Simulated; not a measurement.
# Dielectric function of KZnF₃

KZnF₃ (space group Pm3̄m, No. 221), a = 4.050 Å. The response was computed with LDA, for independent particles, on a mesh of 6 × 6 × 6 k-points, with Gaussian lines of 0.17 eV full width.

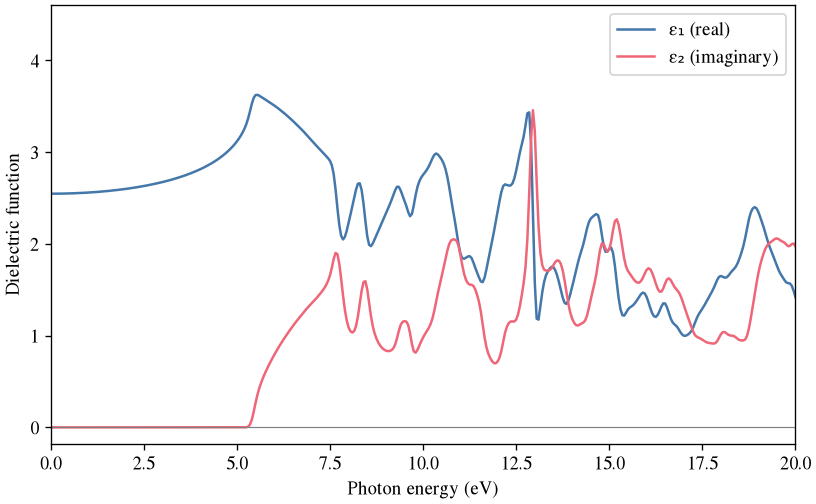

The curve of ε₁ starts from ε∞ = 2.55, which gives a refractive index of 1.60 for light well below the gap. ε₂ is largest at 12.9 eV, where it reaches 3.46, with further clear peaks at 7.7, 10.8 and 15.2 eV. ε₁ stays positive throughout the range shown. The smallest vertical gap on the mesh is 5.42 eV.

Weak waves in the curves can still stem from the k-mesh. No excitons are included, and in a crystal with so wide a gap they dominate the measured onset. Local fields are left out too. The smallest gap of all, 3.63 eV on the mesh, is indirect; the weak absorption that sets in there needs phonons and is missing here. LDA as a rule gives too small gaps, so direct absorption probably starts at a higher energy in the real crystal.

The run (SCF and optical response, LDA, KZnF3, 5 atoms, k-mesh 6×6×6, cutoff 420 eV, dense mesh 6×6×6) took 12 s on 4 threads of Arm Neoverse V1, shared host.
